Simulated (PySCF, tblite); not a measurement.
# Me3Si(SMe): infrared bands and NMR shifts

Aim: predict the infrared bands and NMR shifts of Me3Si(SMe) (`CS[Si](C)(C)C`).

The runs use tblite 0.8.0 and PySCF 2.14.0, with density-fitted response routines of our own; the level of theory stands in each step. All values are computed, except where a source is named. Atoms count from 0, in the outputs and in this text.

## Step 1: The starting structure

18 atoms, charge 0, multiplicity 1; geometry from: GFN2-xTB.

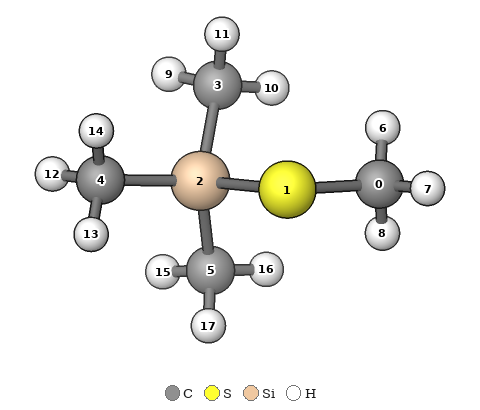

As it starts; carbon grey, sulfur yellow, silicon light orange, hydrogen white, atoms numbered; sticks join atoms by distance.

## Step 2: Vibrational analysis with GFN2-xTB

What the job is given:

```
{"job": {"kind": "ir", "xc": "GFN2-xTB", "basis": "xTB"}, "charge": 0, "multiplicity": 1}
C      2.420202     0.677505     0.523675
S      1.084282    -0.242181     1.350958
Si    -0.441466    -0.225924    -0.203470
C     -0.835802     1.577566    -0.684612
C     -1.942731    -1.080243     0.581696
C      0.194932    -1.184414    -1.726148
H      2.083095     1.682242     0.291077
H      3.248574     0.719658     1.222622
H      2.723083     0.155597    -0.378090
H     -1.711460     1.622061    -1.324522
H     -0.013497     2.037773    -1.225703
H     -1.037578     2.186474     0.192282
H     -2.780030    -1.099703    -0.107997
H     -1.710237    -2.104159     0.855679
H     -2.262062    -0.565563     1.482131
H     -0.592319    -1.306565    -2.463979
H      1.019155    -0.668362    -2.211888
H      0.545101    -2.175444    -1.450128
```

**Question.** This job is followed by: GIAO PBE0/pcSseg-1 NMR shielding, non-relativistic, gas phase. Predict these results of the whole session: strongest single infrared mode (GFN2-xTB); zero-point energy (GFN2-xTB); 13C shifts against TMS (PBE0/pcSseg-1, means over atoms taken as alike); 1H shifts against TMS (PBE0/pcSseg-1, means over atoms taken as alike); 33S shifts against CS2 (PBE0/pcSseg-1); 29Si shifts against TMS (PBE0/pcSseg-1).

**Answer**, as computed:

| quantity | value |
| --- | --- |
| strongest single infrared mode (GFN2-xTB) | 866 cm⁻¹, 307 km/mol |
| zero-point energy (GFN2-xTB) | 93.5 kcal/mol |
| 13C shifts against TMS (PBE0/pcSseg-1, means over atoms taken as alike) | 12.1, 0.4 ppm |
| 1H shifts against TMS (PBE0/pcSseg-1, means over atoms taken as alike) | 1.98, 0.24 ppm |
| 33S shifts against CS2 (PBE0/pcSseg-1) | -162 ppm |
| 29Si shifts against TMS (PBE0/pcSseg-1) | 22.2 ppm |
| measured, and computed on the same scale | Si2 δ 16.5, 22.2 ppm |

**Reading.** All 48 modes are real, so the xTB geometry is a minimum. The strongest single mode, at 866 cm⁻¹, has its largest shares on H12, H15, H9 and Si2 (the list is cut at 4 atoms). Unscaled tight-binding wavenumbers are off by several per cent, some by more. Its intensities can rank the bands wrongly. At PBE0/pcSseg-1: Shielding is most anisotropic at S1 (span 182 ppm, paramagnetic term -395 ppm). The one measured 29Si shift is missed by +5.7 ppm (computed less measured, unscaled). Vibration, temperature and solvent are missing from the calculation, and it holds one conformer, so part of the miss against the measured shifts is not the functional's.

**Sources of the measured values.**

U. Herzog, Habilitationsschrift, TU Bergakademie Freiberg, 2002/2003 reports, for a solution: 29Si shift of Si2 against TMS 16.46 ppm.

Time and hardware: one of the runs behind this, the PBE0/pcSseg-1 NMR shielding run (18 atoms in its input), took 42 s (wall time) on one thread (processor not recorded).
